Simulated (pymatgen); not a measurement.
# One pattern, four candidates

The powder pattern below belongs to one of these crystals of the zinc blende type: GaSb (a = 6.10 Å), InP (a = 5.87 Å), InSb (a = 6.48 Å) or ZnS (a = 5.41 Å). It was simulated for X-rays of 1.2398 Å. Which one?

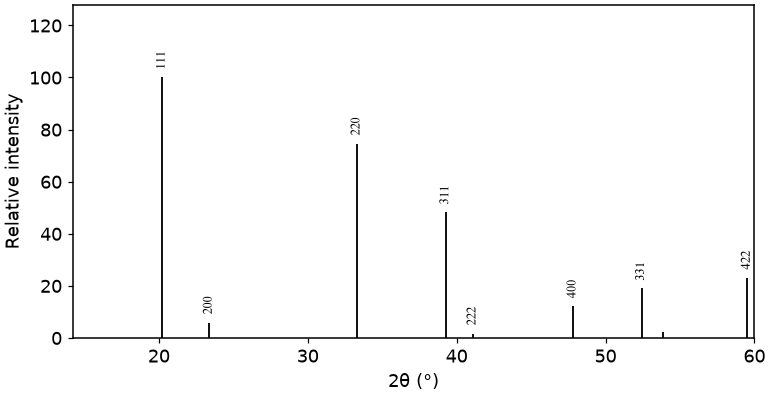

**Answer.** (311) stands at 2θ = 39.27°, so d = 1.2398 / (2 sin 19.635°) = 1.845 Å and a = d√11 = 6.12 Å. That is GaSb.

The run (pymatgen, X-ray powder pattern, GaSb) took 1.5 s on 1 thread of Arm Neoverse V1, shared host.
